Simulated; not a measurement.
# ZrO2 (P2_1/c): Si_O, q = 0, part 2 of 2

How does the lattice of ZrO2 (P2_1/c) respond to Si_O at charge 0, and which states lie at the filling edge? The model is a cell of 96 host atoms with 1 O taken out and 1 Si put in.

Plane-wave PAW DFT, r2SCAN and PBEsol; relaxation and single points of a defect supercell.

So far. Step 2 (Geometry, r2SCAN): Among the atoms that came to bonding distance: O90–Si24 1.74 Å (from 2.85).

### 3. Single point

Level of this step: plane-wave PAW DFT, r2SCAN; single point of a neutral defect supercell on the structure relaxed with r2SCAN; PAW set soft_1.

Defect states can disperse in a cell of this size, so the energy is taken again at a 2×2×2 shifted mesh, on the relaxed structure. This run also reports how far each state near the gap is spread.

The sampling is now a 2×2×2 shifted mesh.

Contents of q0.point/input.yaml:

```yaml
crystal:
  checkpoint: "../q0.relax.run"
  host: checkpoint
basis:
  ecutwfc: 500
  xc_grid: 2
hamiltonian:
  xc: r2scan
  pseudopotentials: { kind: paw, paw: { folder: soft_1 } }
kpoints:
  mp_grid: { grid: [2, 2, 2], shift: [0.5, 0.5, 0.5] }
scf:
  occupations: { method: fermi_dirac, width: 0.01 }
  max_iter: 60
output:
  forces: true
  eigenvalues: true
  charged_corrections:
    epsilon: [[5.41, 0.0, 0.17], [0.0, 5.46, 0.0], [0.17, 0.0, 5.06]]
    static_epsilon: [[24.57, 0.0, 1.56], [0.0, 22.75, 0.0], [1.56, 0.0, 17.9]]
    defect_position: [0.465398, 0.416844, 0.577988]
  eigenstates: { localisation: true }
  populations: true
  band_densities: [{ bands: [v1, v1] }, { bands: [c1, c1] }]
  write_density: true
  write_potential: true
  volumetric_format: npy
checkpoint:
  read: "../q0.relax.run"
  write: "../q0.point.run"
  compress: false
  write_wavefunctions: false
  write_every: 100000
```

The run is started by

```sh
dft run input.yaml --threads 4 --pin off --max-ram 15073MiB --backend cpu --events-out ev --progress --plain --runs-dir out
```

Numbers of over 12 decimals in the logs are rounded to 6 here.

What it wrote:

```text
[...]
crystal.checkpoint: the structure is that of <dir>, a `relax` run, at its step 18: its result, under r2scan at a charge of 0 e; 96 atoms read, 0 with a starting moment; crystal.structure_sha256 for this input is
[...]
Crystal: 96 atoms, lattice volume = 1132.759 Å³
Basis set: ecut = 500 eV, 28759 PW (Γ), exchange–correlation on 160×160×160 points (8 copies of the dense FFT grid, shifted against one another)
Bands: 479, of which v1, the nominal top of the filled ones, is band 383 counted from 1 (382 counted from 0)
Symmetry: 1 space group operations
[...]
k-points: 4 of 8 (time reversal used)
[...]
SCF iter   5: F=-170887.524816 eV  HF=-170887.524816 eV  |F-HF|=8.73e-9  |Δ(HF+E_count)|=   4.05e-8  Δρ=1.33e-6  dr2=1.98e-8  dr2_τ=2.37e-9  ethr=1.31e-11  ⟨swp⟩=10.2  Hψ=11827  notcnv=0
SCF 1 converged in 5 iterations: F = -170887.524816 eV  dr2 = 1.98e-8
[...]
SCF converged after 5 iterations
Free energy (F): -170887.524816 eV
[...]
Internal energy: -170887.524816 eV  (E = F + TS)
E sigma→0 (E₀):  -170887.524816 eV
Fermi energy:    13.635353 eV
[...]
--- Forces (eV/Å), atoms counted from 1 ---
  atom   1  Zr    -0.00070664    -0.00131310     0.00483724
  atom   2  Zr     0.00138243    -0.00865292     0.00357974
  [... 7 atoms left out ...]
  atom  10  O     -0.00149622     0.00780017    -0.01017486
  atom  11  O     -0.00714227     0.00759224     0.00200442
  [... 2 atoms left out ...]
  atom  14  Zr     0.00962220     0.01102366    -0.01136683
  [... 9 atoms left out ...]
  atom  24  Si    -0.01288047     0.00102795     0.00072016
  [... 41 atoms left out ...]
  atom  66  O      0.00198489    -0.00185514    -0.00187559
  [... 1 atom left out ...]
  atom  68  O     -0.00111848    -0.00628729     0.00809587
  [... 8 atoms left out ...]
  atom  77  O     -0.00844682    -0.00552673    -0.00439140
  [... 10 atoms left out ...]
  atom  88  Zr     0.01225047    -0.00464317    -0.00401387
  [... 1 atom left out ...]
  atom  90  O     -0.00433650     0.00767580    -0.00555992
  [... 6 atoms left out ...]
  max |Σ_I F_I| component: 1.82e-3 eV/Å
--- Band table (eV) ---
[...]
[... further k-points left out ...]
--- Löwdin populations: 96 sites ---
  site symbol       q [e]
     0     Zr     10.5898
     1     Zr     10.4442
  [... 7 atoms left out ...]
     9      O      6.7397
    10      O      6.7076
  [... 2 atoms left out ...]
    13     Zr     10.6472
  [... 9 atoms left out ...]
    23     Si      4.0480
  [... 41 atoms left out ...]
    65      O      6.7126
  [... 1 atom left out ...]
    67      O      6.7245
  [... 8 atoms left out ...]
    76      O      6.7088
  [... 10 atoms left out ...]
    87     Zr     10.6757
  [... 1 atom left out ...]
    89      O      6.7146
  [... 6 atoms left out ...]
  spilling = 0.004234 (of n_electrons = 766.000000)
--- Band densities, each state counted as filled ---
  window                                       electrons  max residual (eV)  cut levels
  bands: [v1, v1]                               2.000000             2.1e-9           0
  bands: [c1, c1]                               2.000000             1.3e-4           0
```

It took 4.1 min on 4 threads of Arm Neoverse V2, shared host; peak memory 11 GiB.

The column dr2 measures how far the density is from self-consistency, as an energy; F and HF (Harris–Foulkes) agree once it is small.

Under r2SCAN at a 2×2×2 shifted mesh the largest force component on this structure is 0.02 eV/Å.

States next to the filling edge at the first k-point, on the run's own zero (eigenstates.tsv). The participation number counts the atoms that a state is spread over, of 96; bands count from 0.

```csv
spin,band,energy (eV),occupation,participation,largest share on,share
both,377,9.779,2.00,47.8,O65,0.04
both,378,9.840,2.00,34.5,O23,0.10
both,379,9.945,2.00,20.0,O78,0.08
both,380,10.017,2.00,20.9,O42,0.07
both,381,12.105,2.00,7.0,Si24,0.34
both,382,12.993,2.00,6.6,Si24,0.35
both,383,14.272,0.00,18.4,Zr88,0.14
both,384,14.429,0.00,56.6,Zr14,0.04
both,385,14.522,0.00,31.6,Zr14,0.12
both,386,14.591,0.00,49.2,Zr64,0.05
both,387,14.652,0.00,46.9,Zr38,0.06
```

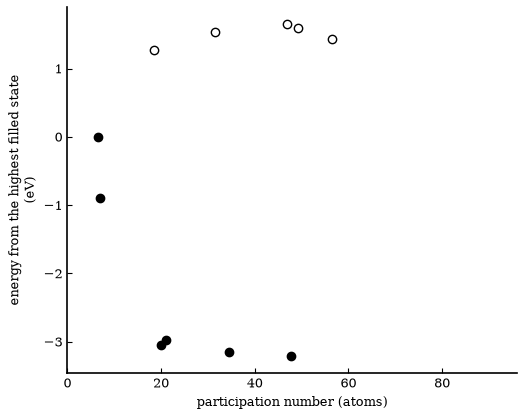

States next to the filling edge at the first k-point: energy against spread. Filled marks are occupied, open marks empty.

Under r2SCAN at the first k-point of a 2×2×2 shifted mesh, the highest filled state is spread over 7 of 96 atoms, and the lowest empty one, 1.28 eV above it, is spread over 18 of 96 atoms.

Valence electrons by atom (Löwdin), nearest atoms first, with the excess over far atoms of the same element, which can also hold differences between inequivalent host sites (the log counts sites from 0):

```
atom  distance from the centre (Å)  electrons  excess
Si24                          1.25      4.048       -
Zr14                          2.15     10.647   0.196
 Zr1                          2.19     10.590   0.139
Zr88                          2.31     10.676   0.225
 O10                          2.57      6.740   0.018
 O77                          2.58      6.709  -0.013
 O90                          2.64      6.715  -0.007
 O66                          2.74      6.713  -0.009
```

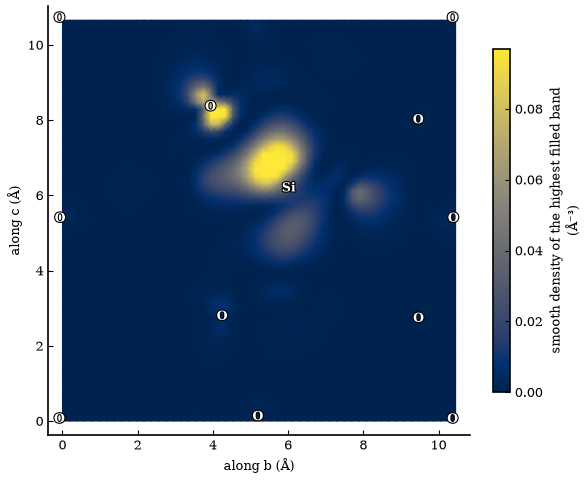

Smooth density of the highest filled band in the bc plane at fractional x = 0.465, through the centre, with atoms of O and Si within 0.45 Å of it.

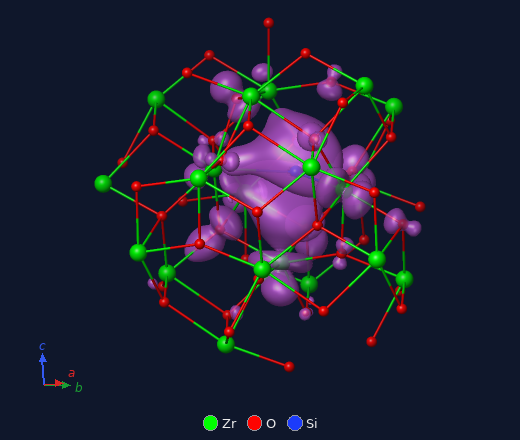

Surface of smooth density of the highest filled band = 0.015 Å⁻³, which holds about 70 % of the integral of its size. Atoms within 5.5 Å of the centre are drawn.

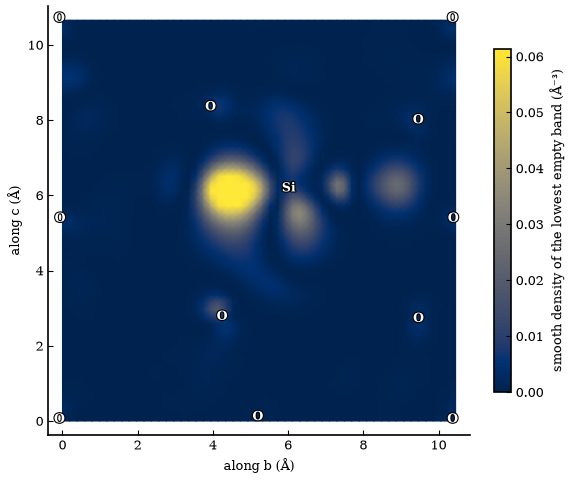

Smooth density of the lowest empty band in the bc plane at fractional x = 0.465, through the centre, with atoms of O and Si within 0.45 Å of it.

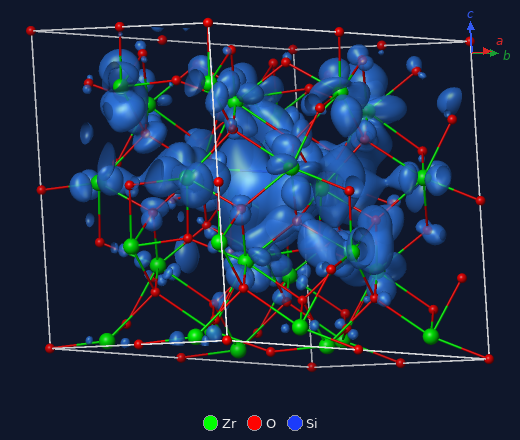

Surface of smooth density of the lowest empty band = 0.0037 Å⁻³, which holds about 70 % of the integral of its size. Bonds to atoms that aren't drawn are left out.

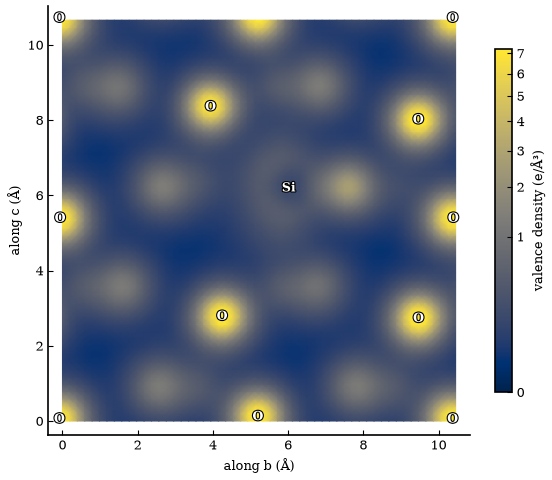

Valence density in the bc plane at fractional x = 0.465, through the centre, with atoms of O and Si within 0.45 Å of it. It is the smooth field of the valence electrons, not physical close to the nuclei. The colour scale is stretched toward low values.

### 4. Single point, PBEsol

PBEsol on the same structure is run to see how far the result rests on the functional, though not on the errors that semilocal functionals share; the sampling changes too, to one point at (¼, ¼, ¼), so differences hold both changes.

The sampling is now one point at (¼, ¼, ¼).

Contents of q0.pbesol/input.yaml:

```yaml
crystal:
  checkpoint: "../q0.relax.run"
  host: checkpoint
basis:
  ecutwfc: 420
  xc_grid: 2
hamiltonian:
  xc: pbesol
  pseudopotentials: { kind: paw, paw: { folder: soft_1 }, xc_functional: pbe }
kpoints:
  mp_grid: { grid: [1, 1, 1], shift: [0.25, 0.25, 0.25] }
scf:
  occupations: { method: fermi_dirac, width: 0.01 }
  max_iter: 60
output:
  forces: true
  eigenvalues: true
  charged_corrections:
    epsilon: [[5.41, 0.0, 0.17], [0.0, 5.46, 0.0], [0.17, 0.0, 5.06]]
    static_epsilon: [[24.57, 0.0, 1.56], [0.0, 22.75, 0.0], [1.56, 0.0, 17.9]]
    defect_position: [0.465398, 0.416844, 0.577988]
checkpoint:
  write: "../q0.pbesol.run"
  compress: false
  write_wavefunctions: false
  write_every: 100000
```

What it wrote:

```text
[...]
Crystal: 96 atoms, lattice volume = 1132.759 Å³
Basis set: ecut = 420 eV, 22157 PW (Γ), exchange–correlation on 144×144×144 points (8 copies of the dense FFT grid, shifted against one another)
Bands: 479, of which v1, the nominal top of the filled ones, is band 383 counted from 1 (382 counted from 0)
Symmetry: 1 space group operations
[...]
k-points: 1
[...]
SCF iter   1: F=—  HF=-168246.868315 eV  |F-HF|=—  |Δ(HF+E_count)|=         —  Δρ=5.27e-2  dr2=4.34e1  ethr=3.10e-3  ⟨swp⟩=6.0  Hψ=1723  notcnv=0  defer=82
[...]
SCF iter   4: F=—  HF=-168239.884896 eV  |F-HF|=—  |Δ(HF+E_count)|=   5.42e-2  Δρ=2.08e-3  dr2=4.29e-2  ethr=4.55e-5  ⟨swp⟩=3.0  Hψ=778  notcnv=0  defer=55
[...]
Internal energy: -168239.896474 eV  (E = F + TS)
E sigma→0 (E₀):  -168239.896474 eV
Fermi energy:    13.440048 eV
[...]
--- Forces (eV/Å), atoms counted from 1 ---
  atom   1  Zr    -0.06296037    -0.06461869    -0.11018218
  atom   2  Zr    -0.04966599     0.04840710     0.00113039
  [... 7 atoms left out ...]
  atom  10  O      0.07161947     0.05710217     0.00403871
  atom  11  O     -0.00869088     0.04032847    -0.03824977
  [... 2 atoms left out ...]
  atom  14  Zr    -0.04677474     0.00565473     0.02919305
  [... 9 atoms left out ...]
  atom  24  Si    -0.36297022    -0.09620117     0.09726229
  [... 41 atoms left out ...]
  atom  66  O      0.00296911    -0.03560182     0.04195310
  [... 1 atom left out ...]
  atom  68  O     -0.01702252     0.03106482    -0.01472023
  [... 8 atoms left out ...]
  atom  77  O     -0.06812433    -0.05103756     0.06462666
  [... 10 atoms left out ...]
  atom  88  Zr     0.19475612     0.07114062    -0.06952584
  [... 1 atom left out ...]
  atom  90  O      0.12855752     0.15342911     0.03316316
  [... 6 atoms left out ...]
  max |Σ_I F_I| component: 3.49e-5 eV/Å
--- Band table (eV) ---
[...]
[key lines of the parts left out:]
SCF converged after 10 iterations
Free energy (F): -168239.896474 eV
```

Run time: 42 s. Hardware: 4 threads; peak memory 2.7 GiB.

Under PBEsol at one point at (¼, ¼, ¼) the largest force component on this structure is 0.36 eV/Å, so it isn't at rest in these settings. Filled and empty levels lie 1.03 eV apart, against 1.28 eV under r2SCAN at the same k-points.

From the caveats of place-levels on the r2SCAN run of this state at a 2×2×2 shifted mesh, each cut to its opening words:

- charge 0: its alignment with the host at atomic sites is doubtful: the mean over the far sites moves by +0.0620 eV from their farther parts to their nearer, more than [...]

### 5. What came out

```json
{
 "charge": "0",
 "total moment": "none, the run has no spin polarisation",
 "energy gained in the first finished relaxation of this state as set up": "9.86 eV, from the randomly displaced start",
 "largest displacement from the ideal sites (r2SCAN)": "1.25 Å",
 "neighbours of Si24 (r2SCAN)": "O 1.74, Zr 2.50, Zr 2.57, O 2.61, O 2.66, Zr 2.80, Zr 2.80 Å",
 "move of Si24 off its site": "1.25 Å",
 "highest filled state at the first k-point": "spread over 7 of 96 atoms",
 "lowest empty state at the first k-point": "1.28 eV above it, spread over 18 of 96 atoms"
}
```

**Reading.** At charge 0 the cell relaxes by 9.86 eV from its start (a figure that depends in part on that start) in its first finished relaxation; after the last one (r2SCAN) atoms stand up to 1.25 Å from the ideal sites; at the first k-point the highest filled state is spread over 7 of 96 atoms and the lowest empty one lies 1.28 eV above it. place-levels (r2SCAN) holds charge 0 at 0 μB (lowest) and 2 μB (0.63 eV over the lowest), and puts (0/−1) at 4.05 eV (no change of the lowest state) above the valence top, with a gap of 4.16 eV. The energy fell by 9.858 eV from the randomly displaced start; against the sites as typed, Si24 ends farthest off, by 1.25 Å. Si24 ends 1.25 Å from where it was put, so the defect's name tells the start alone. Keep in mind: r2SCAN makes the gap too small and tends to spread out bound carriers.

[Logs are printed without paths, hosts, clocks, repeated set-up lines and the standing remarks that a program may print on its own settings, such as how far it seeks lower states.]

[Hosts, paths, dates, database ids (printed as entryN), source tags and the programs' standing remarks are cut or masked in the printed files.]

[A defect's name tells the site on which it was built; relaxed atoms can leave that site.]

[For some hosts the program warned that the k-mesh of the response run may be too coarse for force constants and the static dielectric constant; such warnings are not shown here.]
